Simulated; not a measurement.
# CH₂F₂SSi: Born-Oppenheimer dynamics

What does CH₂F₂SSi do in its first 20 fs with a Nosé-Hoover thermostat, with the temperature set to 500 K?

Program: an electronic-structure code, Gaussian basis. Level of theory: BLYP/6-31G*. These are calculated values, not measurements.

**1. The relaxed structure**

An earlier PBE0-D4 in a triple-zeta def2 set relaxation fixed the geometry.

SMILES `F[C@H]1S[Si@@H]1F`, 7 atoms, charge 0, spin multiplicity 1.

Atoms are counted from 1 here; the program's logs count them from 0.

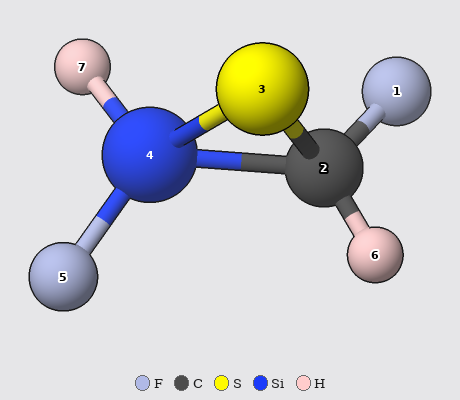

The geometry (fluorine light blue, carbon dark grey, sulfur yellow, silicon blue, hydrogen pink); atoms are numbered from 1 in the order of the file.

**2. Dynamics**

in.yaml

```yaml
crystal:
  periodic: [false, false, false]
  atoms:
    - {symbol: F, position_ang: [-0.419835, -1.554703, 1.199125]}
    - {symbol: C, position_ang: [-0.287619, -0.245855, 0.844571]}
    - {symbol: S, position_ang: [1.482468, 0.342202, 0.732887]}
    - {symbol: Si, position_ang: [0.183675, 0.227489, -0.869395]}
    - {symbol: F, position_ang: [-0.383993, 1.554743, -1.529335]}
    - {symbol: H, position_ang: [-0.879138, 0.382361, 1.505669]}
    - {symbol: H, position_ang: [0.365743, -0.774236, -1.929323]}
basis:
  gaussian: {orbitals: "6-31G*"}
hamiltonian: {xc: {name: BLYP}}
md: {timestep: 1 fs, n_steps: 20, ensemble: nvt_nose_hoover, temperature: 500, initial_velocities: maxwell_boltzmann, seed: 857}
```

The run is started by

```console
$ dft run in.yaml --threads 2 --pin off --events-out ev --progress --plain --max-ram 4352MiB
```

The program printed, shortened:

```text
Functional definition: BLYP
  name "BLYP"
  cite "Becke, Phys. Rev. A 38, 3098 (1988) doi:10.1103/PhysRevA.38.3098"
  cite "Lee, Yang & Parr, Phys. Rev. B 37, 785 (1988) doi:10.1103/PhysRevB.37.785"
[...]
919 factors; their error is unknown
[...]
mean field -25215.01665968 eV, -926.6347708912 hartree, gradient 9.9e-6 eV, S^2 0.000000; 0 other end points of the search recorded, 0 dependent functions left out
[...]
reference -25215.01695104 eV, -926.6347815984 hartree; 28, 28 occupied and 59, 59 virtual orbitals, 919 factors
md step     0: t =     0.00 fs  T =   500.0 K  F+E_penalty+E_count = -25215.01665968 eV  E_kin = 0.323150 eV  conserved = -25214.69350969 eV  (28 SCF iters)
[...]
md step     5: t =     5.00 fs  T =   375.7 K  F+E_penalty+E_count = -25214.93502270 eV  E_kin = 0.242826 eV  conserved = -25214.69226473 eV  (31 SCF iters)
[...]
md step    10: t =    10.00 fs  T =   264.7 K  F+E_penalty+E_count = -25214.86137244 eV  E_kin = 0.171093 eV  conserved = -25214.69066222 eV  (32 SCF iters)
[...]
md step    15: t =    15.00 fs  T =   369.1 K  F+E_penalty+E_count = -25214.93029389 eV  E_kin = 0.238529 eV  conserved = -25214.69290509 eV  (31 SCF iters)
[...]
md step    19: t =    19.00 fs  T =   294.4 K  F+E_penalty+E_count = -25214.88009877 eV  E_kin = 0.190249 eV  conserved = -25214.69181203 eV  (32 SCF iters)
[...]
md step    20: t =    20.00 fs  T =   295.9 K  F+E_penalty+E_count = -25214.88167957 eV  E_kin = 0.191266 eV  conserved = -25214.69260376 eV  (29 SCF iters)
Total energy: -25214.88197706 eV, -926.6298213961 hartree
Atom 0 at    -0.328087    -1.553902     1.221312 Å, force    -0.703656    -0.826141    -0.014054 eV/Å
Atom 1 at    -0.358848    -0.224762     0.870039 Å, force     1.000907    -0.401368    -0.535505 eV/Å
Atom 2 at     1.507353     0.304030     0.793839 Å, force    -0.817169     0.597785    -0.898800 eV/Å
Atom 3 at     0.120932     0.209183    -0.909749 Å, force     0.370789     1.533356     1.186061 eV/Å
Atom 4 at    -0.372390     1.637656    -1.612889 Å, force     0.284975    -1.153953     0.481344 eV/Å
Atom 5 at    -1.018198     0.292709     1.556101 Å, force    -0.103869     0.625063     0.188759 eV/Å
Atom 6 at     0.362284    -0.789603    -1.940858 Å, force    -0.031977    -0.374742    -0.407805 eV/Å
Dipole moment:    -0.264091    -0.067302    -0.188957 e Å
```

Wall time 33 s (2 threads of Arm Neoverse V1, shared host).

**3. Frames and traces**

Step by step, with energies from the first frame:

```csv
time (fs),T (K),potential (meV),conserved (meV),Si4–H7 (Å)
0.0,500,0.0,0.00,1.470
1.0,475,16.9,0.55,1.441
2.0,428,48.5,1.87,1.421
3.0,388,75.3,2.74,1.415
4.0,373,84.3,2.31,1.423
5.0,376,81.6,1.24,1.444
6.0,372,83.3,0.66,1.473
7.0,349,98.9,0.97,1.504
8.0,311,124.5,1.84,1.532
9.0,277,147.2,2.63,1.552
10.0,265,155.3,2.85,1.561
11.0,280,145.2,2.46,1.559
12.0,314,122.9,1.77,1.545
13.0,350,99.1,1.07,1.522
14.0,372,84.6,0.58,1.493
15.0,369,86.4,0.61,1.462
16.0,344,103.3,1.31,1.436
17.0,313,124.3,2.19,1.421
18.0,296,136.3,2.38,1.419
19.0,294,136.6,1.70,1.431
20.0,296,135.0,0.91,1.456
```

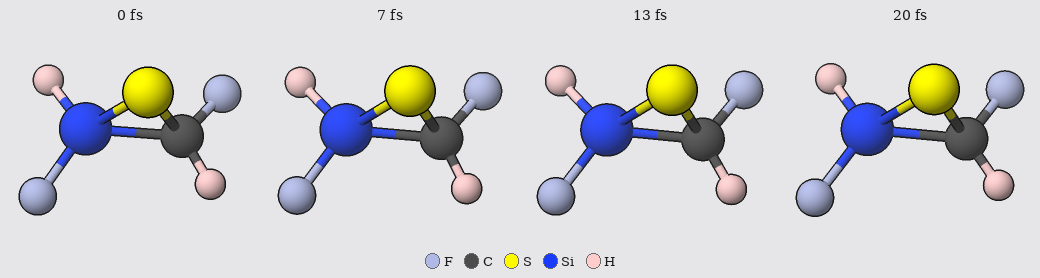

Four frames; sticks are those of the first frame.

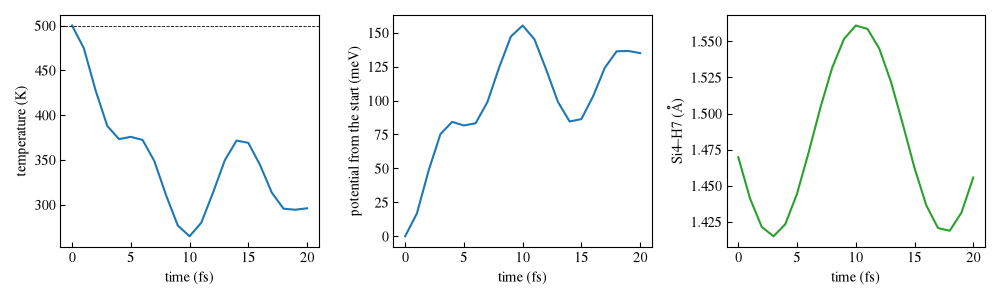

Temperature (the set value dashed), potential energy and the bond that swings most.

Positions (Å) and forces (eV/Å) at 20.0 fs:

```xyz
7

F    -0.328   -1.554    1.221   -0.704   -0.826   -0.014
C    -0.359   -0.225    0.870    1.001   -0.401   -0.536
S     1.507    0.304    0.794   -0.817    0.598   -0.899
Si    0.121    0.209   -0.910    0.371    1.533    1.186
F    -0.372    1.638   -1.613    0.285   -1.154    0.481
H    -1.018    0.293    1.556   -0.104    0.625    0.189
H     0.362   -0.790   -1.941   -0.032   -0.375   -0.408
```

**4. Results**

| quantity | value |
| --- | --- |
| length | 20 steps of 1.0 fs |
| temperature, first and last frame | 500, 296 K |
| temperature, second half | mean 317 K, from 265 to 372 K |
| swing of the potential | 155 meV |
| largest change of the conserved energy | 2.85 meV |
| range of Si4–H7 | 1.415 to 1.561 Å |

In words: From 500 K at the start the temperature swings between 265 and 500 K: with 7 atoms it has no steady value yet; starting near a minimum, about half of the kinetic energy flows into the potential. The conserved energy moves by 2.85 meV, 1.8 % of the potential's swing, so the step is short enough for this stretch. Si4–H7 swings most, by 0.15 Å; no bond breaks. A run of 20 fs gives no averages.
